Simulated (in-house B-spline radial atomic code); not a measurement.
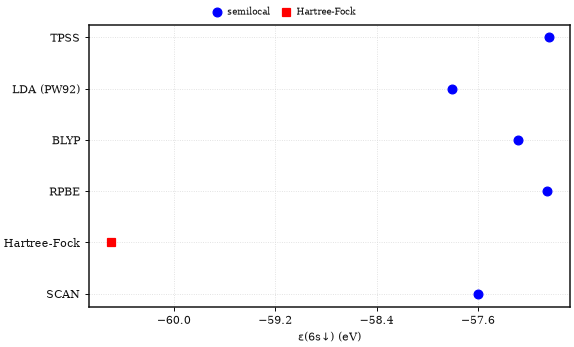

The astatine ion At⁴⁺ in the configuration [Xe] 4f14 5d10 6s2 6p1 (high spin). All runs are scalar-relativistic, spin-polarised and spherical, computed with an in-house B-spline radial code (spin-free X2C). Hartree-Fock is the average over the configuration. The plot shows the eigenvalue (eV) of the 6s down orbital by 6 methods.

> How much do the methods differ, and in which order?

The deepest is Hartree-Fock (−60.50) and the shallowest TPSS (−57.04), a spread of 3.46 eV. In order (eV): Hartree-Fock (−60.50), LDA (PW92) (−57.81), SCAN (−57.60), BLYP (−57.28), RPBE (−57.06), TPSS (−57.04). On the whole, exact exchange removes self-interaction and deepens occupied levels.

Timing: 6 timed runs behind this took 0.16 to 0.26 s of wall time each (median 0.21 s), on one thread (processor not recorded).
